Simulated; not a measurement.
A point defect in SiO2. A set of calculations on one system.

Supercell: a = 9.91 Å, b = 9.91 Å, c = 9.91 Å, α = 119.61°, β = 119.61°, γ = 90.68°.

These are results of DFT PBE, scalar-relativistic, plane waves, PAW, not measurements.

Core electrons are frozen (PAW), so the maps are meaningful between the atoms, not at the nuclei.

## 1. The defect

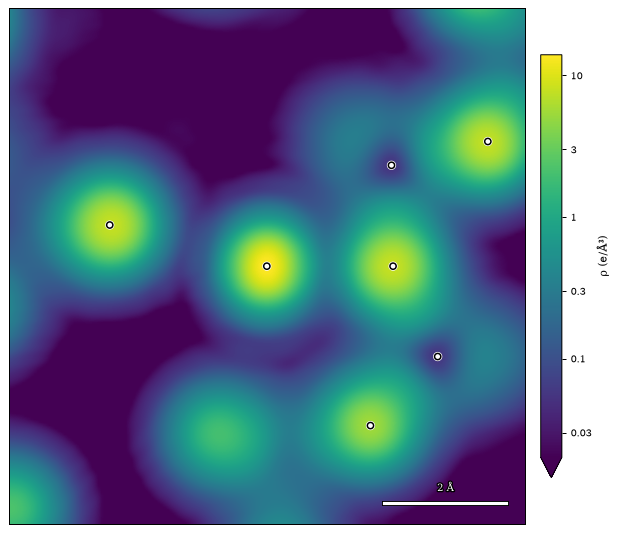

A point defect in SiO2, in a 48-site supercell (relaxed): valence pseudo-density, on a plane through the defect site (centre) and two of its neighbours; periodic copies of the defect may show near the edges. Circles mark nuclei.

Host space group P4_12_12; k mesh 2×2×2, Gaussian smearing of 0.05 eV; spin-polarised. The whole host distorts in the relaxation (its database cell isn't a minimum at this level), so more than the defect changes. The defect started at one place with small seeded moments; other sites and spin states weren't tried.

> Which defect is it: interstitial F, interstitial Li or interstitial H?

Interstitial F: the cell holds an extra atom off the host sites. Counted by group (filled d shells left out), the cell holds 7 valence electrons more than the perfect one.

## 2. Spin

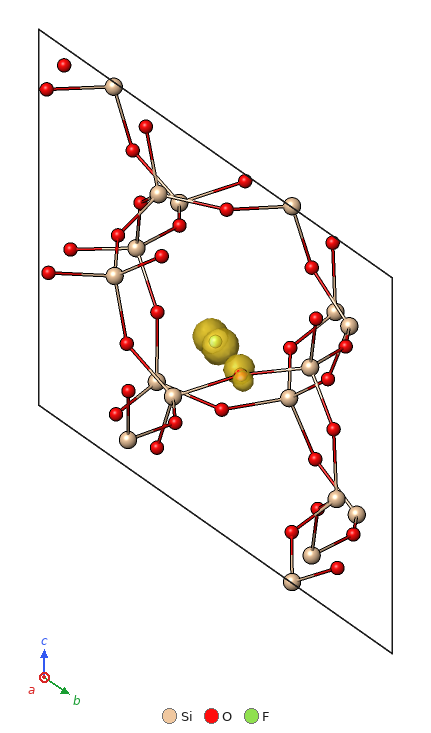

Interstitial F in SiO2 (48-site supercell, relaxed). Spin density (up less down): yellow surfaces at +0.3, none at −0.3 e/Å³, in the supercell (defect at the centre) seen along the a axis.

> How large is the moment, and where does it sit?

The supercell carries 1.0 μB. The unpaired spin is localised: about 95 % of it stands above the even share that like atoms far from the site hold, and about 90 % lies on the two atoms within 2.5 Å of the site, out of 49. The largest shares are on the F atom at the site (60 %) and one O atom 2.1 Å from the site (30 %). Shares are sums over atomic cells sized by the Bader volumes, so neighbours' cells catch the tails of the central atom's orbitals, and their own moments can be near zero or opposite.

## 3. States near the Fermi level

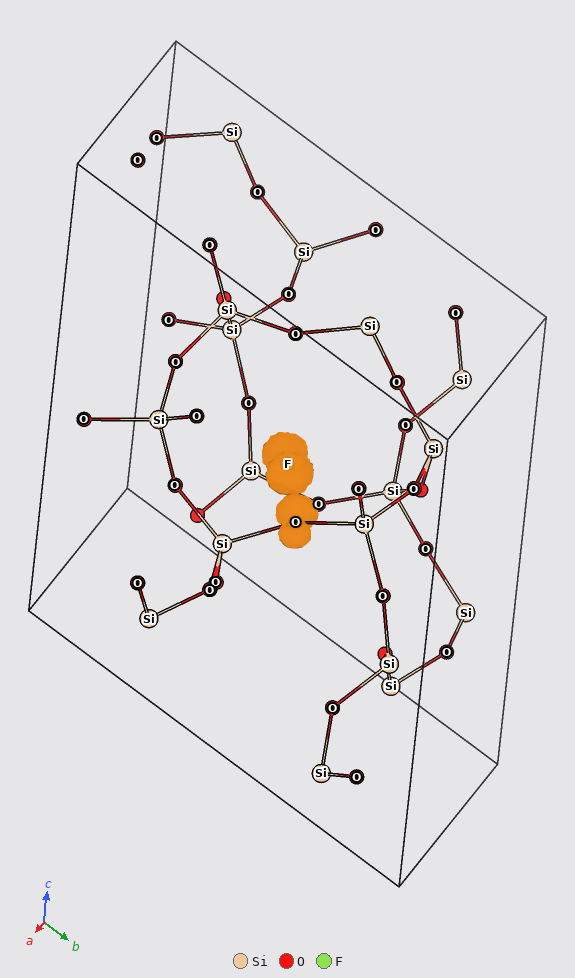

Interstitial F in SiO2 (48-site supercell, relaxed). Density of the Kohn–Sham states between +0.43 and +0.50 eV from the Fermi level (set midway between the highest filled and lowest empty level), scaled to one electron: orange surface at 0.15 1/Å³, in the supercell (defect at the centre) seen slightly off an axis.

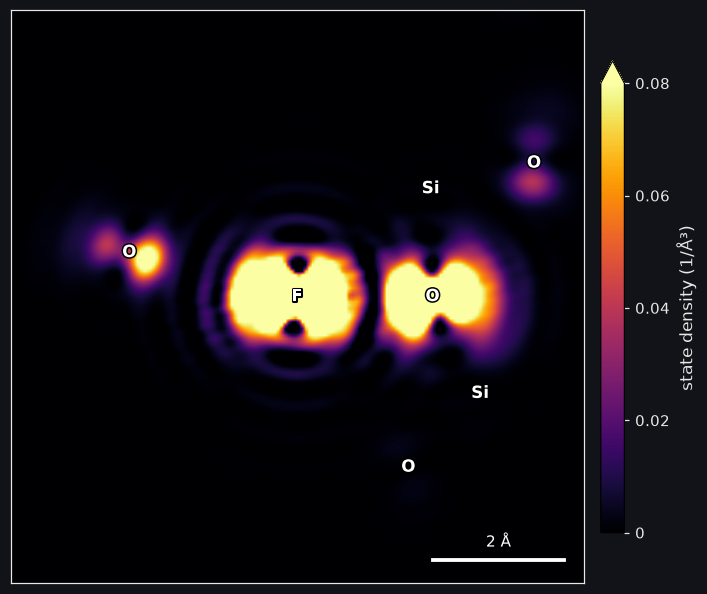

The same field as a map on a plane through the defect site (centre) and two of its neighbours; periodic copies of the defect may show near the edges.

> Is this a localised defect state, and where does it sit?

The state is localised: about 95 % of it stands above the even share that like atoms far from the site hold, and about 90 % lies on the two atoms within 2.5 Å of the site, out of 49. The largest shares are on the F atom at the site (60 %) and one O atom 2.1 Å from the site (25 %).
- Shares are sums over atomic cells sized by the Bader volumes.
- Projected on a minimal set of atomic orbitals, a measure other than the cells, its character is F 2p (65 %) and O 2p (35 %).
- The window holds 1 spin-orbital, empty, all of one spin.
- The perfect supercell's gap on this k mesh is 5.8 eV (semilocal functionals narrow gaps, and a coarse mesh can miss the band edges).

## 4. Changing the charge

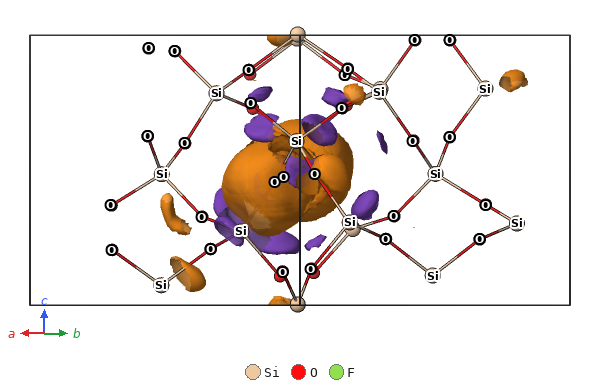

Interstitial F in SiO2 (48-site supercell, charge −1 at the neutral defect's positions). Change of density from the neutral defect, for each electron added, positive where density is gained: orange surfaces at +0.01 and purple ones at −0.01 1/Å³, in the supercell (defect at the centre) seen along [110] (the regions close to the nuclei are left out). Cores are masked to 0.8 Å (Si), 0.6 Å (O) and 0.6 Å (F).

Host space group P4_12_12; k mesh 2×2×2, Gaussian smearing of 0.05 eV; spin-polarised; the charge is compensated by a uniform background, with no correction for the cell's size. The whole host distorts in the relaxation (its database cell isn't a minimum at this level), so more than the defect changes. The F atom has relaxed 1.0 Å away from where it was put; distances are from its end position. The defect started at one place with small seeded moments; other sites and spin states weren't tried.

> Where does the charge come from or go?

The map is the change of the whole density, so it holds the host's screening as well as the carrier: about 55 % of it stands above the even share that like atoms far from the site hold, and about 55 % lies on the two atoms within 2.5 Å of the site, out of 49. The largest shares are on the F atom at the site (40 %) and one O atom 2.1 Å from the site (15 %).
- Shares are sums over atomic cells sized by the Bader volumes.
- The moment goes from 1.0 to 0.0 μB.
- The moment changes by about one μB, so the electron added is of one spin; this alone doesn't say whether it belongs to the defect or to a host band.

Run times: 5 timed runs behind this (inputs of 48 to 49 atoms) took 8.1 s to 5.1 min of wall time each (median 3.3 min), on 4 threads of Arm Neoverse V2. Launch command: `dft run input.yaml --threads 4 --pin off --max-ram 10240MiB --backend cpu --events-out ev --progress --plain --runs-dir out`. The machines were shared, and the program was a development build.
